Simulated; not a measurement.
# SiOF (doublet): one geometry, many settings

Aim: run SiOF (doublet) at one geometry under a spread of methods and options, and see what each costs and gives.

Computed with an electronic-structure code, Gaussian basis. Level: the settings change from run to run.

32 further runs of the same task are left out: 12 for a known fault of the program, 7 that didn't finish, 13 set aside as unsound or not needed.

## (1) The system

The geometry is a PBE0/def2-TZVP stationary point (not a proven minimum) of the parent state, kept for this charge and spin.

3 atoms, charge 0, spin multiplicity 2.

Atoms are counted from 1 here; the program's logs count them from 0.

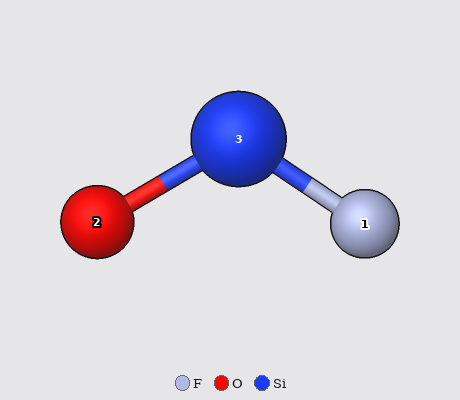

The geometry (fluorine light blue, oxygen red, silicon blue); atoms are numbered from 1 in the order of the file.

## (2) CCSD(T) on UHF/STO-3G

The input, in.yaml:

```yaml
crystal:
  periodic: [false, false, false]
  atoms:
    - {symbol: F, position_ang: [0.000000, 0.390347, 1.310206]}
    - {symbol: O, position_ang: [0.000000, 0.397529, -1.506653]}
    - {symbol: Si, position_ang: [0.000000, -0.490510, -0.027996]}
basis:
  gaussian: {orbitals: STO-3G}
magnetization: {spin_polarized: true, initial_magnetization: 1}
correlation: {method: ccsd_t, electrons: outside_noble_gas}
```

Launch:

```bash
$ dft run in.yaml --threads 1 --pin off --events-out ev --progress --plain --max-ram 2393MiB
```

The log of the run (excerpt; [...] marks lines left out):

```text
Functional definition: HF
  name "HF"
  cite "Fock, Z. Phys. 61, 126 (1930) doi:10.1007/BF01340294"
  parent pbe
[...]
234 factors; integrals over basis functions are off by at most 1.8e-5 eV
[...]
mean field -12447.68596626 eV, -457.4440219154 hartree, gradient 1.3e-6 eV, S^2 0.762291; 15 other end points of the search recorded, 0 dependent functions left out
determinant -12447.68596626 eV, -457.4440219154 hartree, with singles and doubles -12450.23119295 eV, -457.5375572711 hartree
determinant -12446.99988672 eV, -457.4188089576 hartree, with singles and doubles -12449.25079151 eV, -457.5015281827 hartree
determinant -12446.38513777 eV, -457.3962173502 hartree, with singles and doubles -12449.78838207 eV, -457.5212842715 hartree
determinant -12446.05021325 eV, -457.3839091012 hartree, with singles and doubles -12450.04457945 eV, -457.5306993514 hartree
determinant -12445.43816899 eV, -457.3614168895 hartree, with singles and doubles -12447.28177127 eV, -457.4291680236 hartree
determinant -12444.55170850 eV, -457.3288400674 hartree, with singles and doubles -12446.61717284 eV, -457.4047444816 hartree
determinant -12444.39208058 eV, -457.3229738494 hartree, with singles and doubles -12446.82562201 eV, -457.4124048475 hartree
determinant -12444.24292972 eV, -457.3174926563 hartree, with singles and doubles -12446.60320272 eV, -457.4042310893 hartree
determinant -12447.68596626 eV, -457.4440219154 hartree, with singles and doubles -12450.32280166 eV, -457.5409238290 hartree
determinant -12446.38513777 eV, -457.3962173502 hartree, with singles and doubles -12450.31899840 eV, -457.5407840620 hartree
determinant -12446.05021325 eV, -457.3839091012 hartree, with singles and doubles -12450.27149245 eV, -457.5390382503 hartree
7 core orbitals not correlated: weight in the atoms' cores, before any rotation towards them, 1.000 or more for the frozen orbitals, at most 0.000 for the correlated occupied ones
reference -12447.68596626 eV, -457.4440219154 hartree; 9, 8 occupied and 3, 4 virtual orbitals, 234 factors
second order -1.95719130 eV of doubles, -0.00000000 eV of singles
cycle   1  -2.63683518 eV  change    2.2e-7 eV  update   6.6e-6
perturbative correction -0.26699538 eV, -0.0098118993 hartree
Total energy: -12450.58979682 eV, -457.5507357202 hartree
```

Run time: 1.7 s. Hardware: 1 thread of Arm Neoverse V1, shared host.

From the report: ⟨S²⟩ of the determinant 0.762 (pure doublet: 0.75); correlation -2.9038 eV; T1 0.057; largest double amplitude 0.14.

## (3) CCSD/cc-pVDZ

The input, in.yaml:

```yaml
crystal:
  periodic: [false, false, false]
  atoms:
    - {symbol: F, position_ang: [0.000000, 0.390347, 1.310206]}
    - {symbol: O, position_ang: [0.000000, 0.397529, -1.506653]}
    - {symbol: Si, position_ang: [0.000000, -0.490510, -0.027996]}
basis:
  gaussian: {orbitals: cc-pVDZ}
magnetization: {spin_polarized: false, initial_magnetization: 1}
hamiltonian: {xc: {name: B3LYP}, pseudopotentials: {relativity: scalar}}
correlation: {method: ccsd, electrons: outside_noble_gas, diis_vectors: 12}
```

The command is unchanged.

The log of the run (excerpt; [...] marks lines left out):

```text
Functional definition: B3LYP
  name "B3LYP"
  cite "Stephens, Devlin, Chabalowski & Frisch, J. Phys. Chem. 98, 11623 (1994) doi:10.1021/j100096a001"
  cite "Becke, Phys. Rev. A 38, 3098 (1988) doi:10.1103/PhysRevA.38.3098"
  cite "Lee, Yang & Parr, Phys. Rev. B 37, 785 (1988) doi:10.1103/PhysRevB.37.785"
  cite "Vosko, Wilk & Nusair, Can. J. Phys. 58, 1200 (1980) doi:10.1139/p80-159"
[...]
443 factors; integrals over basis functions are off by at most 5.9e-4 eV
[...]
mean field -12659.74290199 eV, -465.2369705663 hartree, gradient 3.7e-6 eV, S^2 0.750000; 4 other end points of the search recorded, 0 dependent functions left out
[...]
7 core orbitals not correlated: weight in the atoms' cores, before any rotation towards them, 1.000 or more for the frozen orbitals, at most 0.000 for the correlated occupied ones
reference -12622.27254670 eV, -463.8599604077 hartree; 9, 8 occupied and 30, 31 virtual orbitals, 443 factors
second order -13.36890131 eV of doubles, -0.65279647 eV of singles
cycle   1  -12.42503961 eV  change     1.5e0 eV  update   1.8e-1
[...]
cycle  15  -13.25914496 eV  change   -2.8e-6 eV  update   1.7e-5
WARN: these amplitudes may be one of several solutions (largest doubles amplitude 0.08, level shift 0.14 eV)
Total energy: -12635.53169166 eV, -464.3472249976 hartree
Relativity: scalar
```

It took 5.5 s on 1 thread of Arm Neoverse V1, shared host.

From the report: correlation -13.2591 eV; T1 0.017; largest double amplitude 0.08. The orbitals are Kohn-Sham ones, so correlation energy and T1 don't compare with those on Hartree-Fock orbitals. The report flags that the cluster equations may have other roots.

## (4) HF/6-31G

The input, in.yaml:

```yaml
crystal:
  periodic: [false, false, false]
  atoms:
    - {symbol: F, position_ang: [0.000000, 0.390347, 1.310206]}
    - {symbol: O, position_ang: [0.000000, 0.397529, -1.506653]}
    - {symbol: Si, position_ang: [0.000000, -0.490510, -0.027996]}
basis:
  gaussian: {orbitals: 6-31G, fitting: {mean_field: def2-universal-jkfit}}
magnetization: {spin_polarized: false, initial_magnetization: 1}
hamiltonian: {xc: hf}
accuracy: high
scf: {lower_state_search: full}
output: {orbitals: {seedname: orbitals}}
```

Launched as before.

The log of the run (excerpt; [...] marks lines left out):

```text
Functional definition: HF
  name "HF"
  cite "Fock, Z. Phys. 61, 126 (1930) doi:10.1007/BF01340294"
  parent pbe
[...]
282 factors; integrals over basis functions are off by at most 2.7e-3 eV
[...]
mean field -12602.37588333 eV, -463.1287715153 hartree, gradient 1.4e-8 eV, S^2 0.750000; 9 other end points of the search recorded, 0 dependent functions left out
reference -12602.37588333 eV, -463.1287715153 hartree; 16, 15 occupied and 15, 16 virtual orbitals, 282 factors
Total energy: -12602.37588333 eV, -463.1287715153 hartree
```

Wall time 0.69 s (1 thread of Arm Neoverse V1, shared host).

## (5) CCSD(T) on UHF/cc-pVDZ

The input, in.yaml:

```yaml
crystal:
  periodic: [false, false, false]
  atoms:
    - {symbol: F, position_ang: [0.000000, 0.390347, 1.310206]}
    - {symbol: O, position_ang: [0.000000, 0.397529, -1.506653]}
    - {symbol: Si, position_ang: [0.000000, -0.490510, -0.027996]}
basis:
  gaussian: {orbitals: cc-pVDZ}
magnetization: {spin_polarized: true, initial_magnetization: 1}
correlation: {method: ccsd_t, electrons: valence}
scf: {lower_state_search: off}
```

Same command.

The log of the run (excerpt; [...] marks lines left out):

```text
Functional definition: HF
  name "HF"
  cite "Fock, Z. Phys. 61, 126 (1930) doi:10.1007/BF01340294"
  parent pbe
[...]
443 factors; integrals over basis functions are off by at most 5.9e-4 eV
[...]
mean field -12605.40056249 eV, -463.2399264242 hartree, gradient 3.0e-6 eV, S^2 0.772283; 0 other end points of the search recorded, 0 dependent functions left out
7 core orbitals not correlated: weight in the atoms' cores, before any rotation towards them, 1.000 or more for the frozen orbitals, at most 0.000 for the correlated occupied ones
reference -12605.40056249 eV, -463.2399264242 hartree; 9, 8 occupied and 30, 31 virtual orbitals, 443 factors
second order -11.15735960 eV of doubles, -0.00000000 eV of singles
cycle   1  -11.33223631 eV  change   -1.7e-1 eV  update   1.1e-1
[...]
cycle  17  -12.02671321 eV  change    5.3e-6 eV  update   1.1e-5
perturbative correction -0.33549933 eV, -0.0123293729 hartree
Total energy: -12617.76277503 eV, -463.6942293554 hartree
Checks for a lower state left out: stability, starts, cluster_reference, orbital_swaps, neighbouring_geometries, increment
```

Wall time 2 s (1 thread of Arm Neoverse V1, shared host).

From the report: ⟨S²⟩ of the determinant 0.772 (pure doublet: 0.75); correlation -12.3622 eV; T1 0.082; largest double amplitude 0.09.

## (6) BCCD/cc-pVDZ

The input, in.yaml:

```yaml
crystal:
  periodic: [false, false, false]
  atoms:
    - {symbol: F, position_ang: [0.000000, 0.390347, 1.310206]}
    - {symbol: O, position_ang: [0.000000, 0.397529, -1.506653]}
    - {symbol: Si, position_ang: [0.000000, -0.490510, -0.027996]}
basis:
  gaussian: {orbitals: cc-pVDZ}
magnetization: {spin_polarized: false, initial_magnetization: 1}
hamiltonian: {xc: {name: B3LYP}}
correlation: {method: bccd, electrons: outside_noble_gas}
output: {forces: true}
```

The command is unchanged.

The log of the run (excerpt; [...] marks lines left out):

```text
Functional definition: B3LYP
  name "B3LYP"
  cite "Stephens, Devlin, Chabalowski & Frisch, J. Phys. Chem. 98, 11623 (1994) doi:10.1021/j100096a001"
  cite "Becke, Phys. Rev. A 38, 3098 (1988) doi:10.1103/PhysRevA.38.3098"
  cite "Lee, Yang & Parr, Phys. Rev. B 37, 785 (1988) doi:10.1103/PhysRevB.37.785"
  cite "Vosko, Wilk & Nusair, Can. J. Phys. 58, 1200 (1980) doi:10.1139/p80-159"
[...]
443 factors; integrals over basis functions are off by at most 5.9e-4 eV
[...]
mean field -12641.45554263 eV, -464.5649225054 hartree, gradient 3.4e-6 eV, S^2 0.750000; 4 other end points of the search recorded, 0 dependent functions left out
[...]
7 core orbitals not correlated: weight in the atoms' cores, before any rotation towards them, 1.000 or more for the frozen orbitals, at most 0.000 for the correlated occupied ones
reference -12603.96833423 eV, -463.1872930063 hartree; 9, 8 occupied and 30, 31 virtual orbitals, 443 factors
second order -13.37970915 eV of doubles, -0.65091915 eV of singles
cycle   1  -12.55349845 eV  change     1.4e0 eV  update   1.7e-1
[...]
cycle  23  -13.28569115 eV  change   -4.2e-7 eV  update   3.9e-7
WARN: these amplitudes may be one of several solutions (largest doubles amplitude 0.08, level shift 0.22 eV)
[...]
Total energy: -12617.25402538 eV, -463.6755331508 hartree
Atom 0 at     0.000000     0.390347     1.310206 Å, force    -0.000000     0.927062     1.178548 eV/Å
Atom 1 at     0.000000     0.397529    -1.506653 Å, force    -0.000000    -1.519597     2.758243 eV/Å
Atom 2 at     0.000000    -0.490510    -0.027996 Å, force     0.000000     0.592535    -3.936790 eV/Å
Dipole moment:    -0.000000    -0.279920     0.286707 e Å
```

Run time: 14 s. Hardware: 1 thread of Arm Neoverse V1, shared host.

From the report: correlation -13.2857 eV; largest double amplitude 0.08. The report flags that the cluster equations may have other roots.

## (7) CASSCF(17,10)/cc-pVDZ

in.yaml: that of step 6 with these lines changed.

```diff
@@ -9,4 +9,3 @@
 magnetization: {spin_polarized: false, initial_magnetization: 1}
-hamiltonian: {xc: {name: B3LYP}}
-correlation: {method: bccd, electrons: outside_noble_gas}
+correlation: {active_space: {window: {electrons: 17, orbitals: 10}}}
 output: {forces: true}
```

Launched as before.

The log of the run (excerpt; [...] marks lines left out):

```text
Functional definition: HF
  name "HF"
  cite "Fock, Z. Phys. 61, 126 (1930) doi:10.1007/BF01340294"
  parent pbe
[...]
443 factors; integrals over basis functions are off by at most 5.9e-4 eV
[...]
mean field -12605.26222072 eV, -463.2348424580 hartree, gradient 6.3e-6 eV, S^2 0.750000; 14 other end points of the search recorded, 0 dependent functions left out
reference -12605.26222072 eV, -463.2348424580 hartree; 16, 15 occupied and 30, 31 virtual orbitals, 443 factors
state -12605.93812935 eV, -463.2596816419 hartree
[...]
Total energy: -12605.93812935 eV, -463.2596816419 hartree
Atom 0 at     0.000000     0.390347     1.310206 Å, force    -0.000000     1.050266     0.443892 eV/Å
Atom 1 at     0.000000     0.397529    -1.506653 Å, force    -0.000000    -0.526796     2.019519 eV/Å
Atom 2 at     0.000000    -0.490510    -0.027996 Å, force     0.000000    -0.523470    -2.463411 eV/Å
Dipole moment:    -0.000000    -0.205142     0.165091 e Å
```

It took 10 s on 1 thread of Arm Neoverse V1, shared host.

From the report: 450 determinants; active occupations 2.00, 2.00, 2.00, 2.00, 2.00, 2.00, 1.95, 1.90, 1.04, 0.11.

## (8) The runs in one table

 † marks a result that the program doubts.

```
                                             level         correlated  functions  energy (eV)    time
                             CCSD(T) on UHF/STO-3G  outside noble gas         19  -12450.5898   1.7 s
CCSD/cc-pVDZ (on B3LYP orbitals, relativity set) †  outside noble gas         46  -12635.5317   5.5 s
                                          HF/6-31G                            31  -12602.3759  0.69 s
                            CCSD(T) on UHF/cc-pVDZ            valence         46  -12617.7628     2 s
                BCCD/cc-pVDZ (on B3LYP orbitals) †  outside noble gas         46  -12617.2540    14 s
                             CASSCF(17,10)/cc-pVDZ                            46  -12605.9381    10 s
```

## (9) Summary of results

| quantity | value |
| --- | --- |
| runs | 6 |
| quickest | HF/6-31G, 0.69 s |
| slowest | BCCD/cc-pVDZ (on B3LYP orbitals) †, 14 s |

In words: Total energies in different bases, with other cores or another treatment of relativity can't be set against each other. BCCD/cc-pVDZ (on B3LYP orbitals) † took 20 times as long as HF/6-31G; the jobs differ in more than the method.
